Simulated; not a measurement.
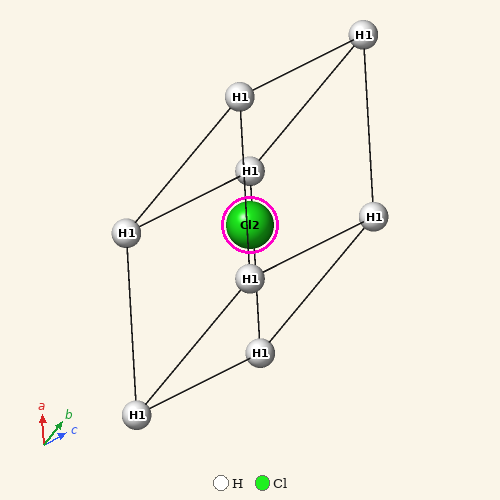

The system is HCl (Fmmm, No. 69; 2 atoms in the cell); the picture shows the reference structure. Atom Cl2 is moved over a plane while all other atoms and the cell stay fixed (its periodic images move with it) (x along [1 0 0], y along [0 1 0], z along [0 0 1] of the conventional cell). The first coordinate is: shift of Cl2 along x; the second: shift of Cl2 along y. The grid has 5 × 5 points; 8 points were computed and 13 follow by symmetry. At 4 points there is no value. Points are written as (first, second). Energies: eV per cell, counted from the lowest grid point. The reference cell is the one listed in the database, not relaxed at this level. Theory: DFT LDA, scalar-relativistic, plane waves, PAW. Settings: cutoff 420 eV, k-mesh 16×16×16, gaussian smearing 0.15 eV, no spin polarisation.

Its coordinates:

```
CELL_PARAMETERS angstrom
0.00000 2.67500 2.85500
2.51500 0.00000 2.85500
2.51500 2.67500 0.00000
ATOMIC_POSITIONS crystal
H 0.00000 0.00000 0.00000
Cl 0.50000 0.50000 0.50000
```

Range: shift of Cl2 along x from −0.450 to 0.450 Å; shift of Cl2 along y from −0.450 to 0.450 Å.

**Predict the map.**

The lowest grid point is at (−0.450 Å, −0.450 Å). It lies at the edge of the scanned range, so the true minimum may lie outside. The reference structure, at (0.000 Å, 0.000 Å), is a maximum of this map. The highest grid point, (0.000 Å, 0.000 Å), lies 0.75 eV above the lowest.

```
shift of Cl2 along y ↓, shift of Cl2 along x →  −0.450  −0.225  0.000  0.225  0.450
                                         0.450    0.00    0.29   0.38   0.29   0.00
                                         0.225    0.12       –   0.66      –   0.12
                                         0.000    0.16    0.60   0.75   0.60   0.16
                                        −0.225    0.12       –   0.66      –   0.12
                                        −0.450    0.00    0.29   0.38   0.29   0.00
```

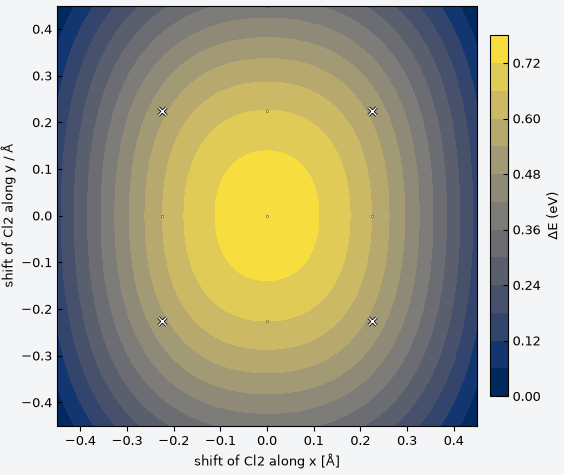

Drawn: filled contours, crosses at grid points without a value, dots at the grid points. Between grid points the surface is interpolated.
